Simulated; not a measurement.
System: GdTiO3, space group Pnma.

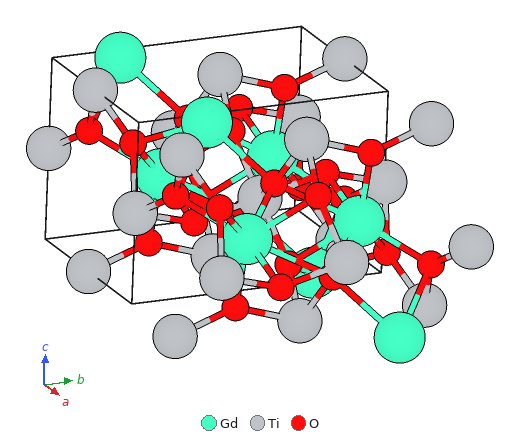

The structure (gadolinium teal, titanium light grey, oxygen red). 2×1×1 cells are drawn. Some periodic images of atoms are drawn too.

It takes space group Pnma (No. 62, orthorhombic). The conventional cell has a = 5.706 Å, b = 7.747 Å, c = 5.412 Å, α = 90.00°, β = 90.00°, γ = 90.00°. Nearest to Gd lie 8 O at 2.31 to 2.72 Å. Ti has 6 O at 2.03 to 2.05 Å nearest. Nearest to O lie 2 Ti at 2.03 Å and 2 Gd at 2.31 to 2.37 Å. Nearest to O lie 2 Ti at 2.05 Å and 3 Gd at 2.37 to 2.72 Å. Farther neighbours and most contacts between anions are not listed.

```xyz
20
Lattice="5.7062 0.0000 0.0000 0.0000 7.7467 0.0000 0.0000 0.0000 5.4119" Properties=species:S:1:pos:R:3 pbc="T T T"
Gd    0.3944    1.9367    5.3126
Gd    2.4587    5.8100    2.6066
Gd    3.2475    1.9367    2.8053
Gd    5.3118    5.8100    0.0993
Ti    2.8531    0.0000    0.0000
Ti    0.0000    0.0000    2.7060
Ti    0.0000    3.8734    2.7060
Ti    2.8531    3.8734    0.0000
O     2.6686    1.9367    0.5697
O     0.1845    5.8100    3.2757
O     5.5217    1.9367    2.1363
O     3.0376    5.8100    4.8422
O     1.7118    0.4076    3.7595
O     1.1413    7.3391    1.0536
O     4.5649    3.4657    4.3584
O     3.9944    4.2810    1.6524
O     3.9944    7.3391    1.6524
O     4.5649    0.4076    4.3584
O     1.1413    4.2810    1.0536
O     1.7118    3.4657    3.7595
```

Level of theory: PBEsol with U = 6 eV on Gd f and U = 3 eV on Ti d; plane-wave spin-polarised DFT, collinear, default PAW files, self-consistent single point. Run with cutoff 420 eV, 6×4×6 k-mesh, Fermi-Dirac occupations, smearing width 0.02 eV, initial order ferro ++++++++, supercell matrix ([1, 0, 0], [0, 1, 0], [0, 0, 1]), start orbitals atoms, starting moments on Gd and Ti, summing to 32 μB. The run is spin-polarised. Functional: PBEsol with U = 6 eV on Gd f and U = 3 eV on Ti d. The cell is a computed entry of a database, at its computed volume; whether it is the phase that this substance takes at low temperature was not checked, so the results belong to this structure alone. The 4f shell is half filled, so it carries no orbital moment to first order.

Q: Give the site moment at this level of theory.

By Hund's rule a half-filled 4f shell holds seven parallel spins, so Gd carries about 7 μB. The site moments add up to 24.48 μB, near the cell's 24.00 μB; the space between the atoms is polarised against them. Symmetry leaves 4 kinds of site among the 20 atoms, and equivalent atoms carry values of equal size. Of the site moment by atom, the largest in size is 6.85 μB, on Gd1.

Site moment by atom:

```
atom  site moment (μB)
 Gd1              6.85
 Gd2              6.85
 Gd3              6.85
 Gd4              6.85
 Ti5             -0.67
 Ti6             -0.67
 Ti7             -0.67
 Ti8             -0.67
  O9             -0.02
 O10             -0.02
 O11             -0.02
 O12             -0.02
 O13             -0.02
 O14             -0.02
 O15             -0.02
 O16             -0.02
 O17             -0.02
 O18             -0.02
 O19             -0.02
 O20             -0.02
```

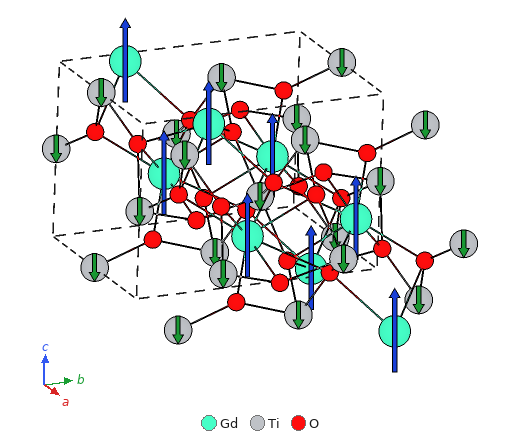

Site moment as arrows, the longest 6.85 μB. Up and down stand for the sign. Arrows give size and sign along the axis of quantisation, drawn up and down the page. Each arrow also spans its atom, so small moments look longer than they are. The two directions have two colours. 2×1×1 cells are drawn.

Run time: 38 s on 1 × NVIDIA GB200 with 32 threads of Arm Neoverse V2, shared host (SCF, PBEsol+U, spin-polarised, GdTiO3, 20 atoms, k-mesh 6×4×6, cutoff 420 eV).

[Logs and program files are shortened in this print: banners, set-up blocks, solver, clock and traceback lines can be left out without a mark of their own.]

[Logs are printed without paths, hosts, clocks, repeated set-up lines and the standing remarks that a program may print on its own settings, such as how far it seeks lower states.]

[Hosts, paths, dates, database ids (printed as entryN), source tags and the programs' standing remarks are cut or masked in the printed files.]

[Where a cell is said to come from a database of computed structures, the database is the Materials Project.]
